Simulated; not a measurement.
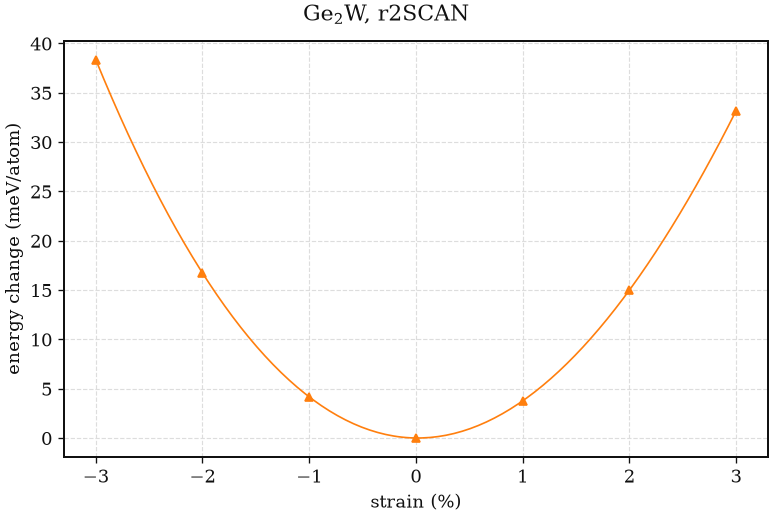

The picture above shows the energy change against strain for Ge₂W, space group I4/mmm (No. 139).

The given structure:
```
CELL_PARAMETERS angstrom
3.32315 0.00000 0.00000
0.00000 3.32315 0.00000
0.00000 0.00000 8.18054
ATOMIC_POSITIONS crystal
Ge 0.00000 0.00000 0.33774
Ge 0.50000 0.50000 0.16226
Ge 0.50000 0.50000 0.83774
Ge 0.00000 0.00000 0.66226
W 0.00000 0.00000 0.00000
W 0.50000 0.50000 0.50000
```

Computed with an electronic-structure code: energy, stress and cell of a relaxed crystal along a series of strains, atoms and what the cell freedom names relaxed within the symmetry; stress is positive in compression; plane waves with PAW datasets, Γ-centred k mesh; energies extrapolated to zero smearing. Level: r2SCAN, no spin polarisation.

| setting | value |
| --- | --- |
| wave cutoff | 500 eV |
| k mesh | 10×10×6 |
| occupations | Gaussian |
| smearing width | 0.1 eV |
| strain kind | biaxial in the ab plane |
| cell freedom | length and tilt of c free |

From this curve and the settings, what does the calculation give for the volume change, c/a and stress xx at the same points?

The volume change rises from −4.30 % at strain −3 % to 4.84 % at 3 %. The c/a falls from 2.5813 at strain −3 % to 2.3617 at 3 %. The stress xx falls from 14.25 GPa at strain −3 % to −11.26 GPa at 3 %, and changes sign near 0 %.

| strain (%) | volume change (%) | c/a | stress xx (GPa) |
| --- | --- | --- | --- |
| −3 | −4.30 | 2.5813 | 14.25 |
| −2 | −2.91 | 2.5394 | 9.14 |
| −1 | −1.47 | 2.4997 | 4.41 |
| 0 | 0.00 | 2.4617 | 0.04 |
| 1 | 1.58 | 2.4270 | −4.06 |
| 2 | 3.18 | 2.3936 | −7.83 |
| 3 | 4.84 | 2.3617 | −11.26 |

Wall times with 6 atoms in the input: r2SCAN single point, 58 s; r2SCAN cell relaxation (6 runs), 2.9 to 4.4 min each. They ran on one thread of Arm Neoverse V1. Launch command: `dft run input.yaml --threads 1 --pin off --max-ram 2560MiB --backend cpu --events-out ev --progress --plain --runs-dir out`. This isn't a like-for-like benchmark. The hosts were shared with other jobs. The program was a development build.
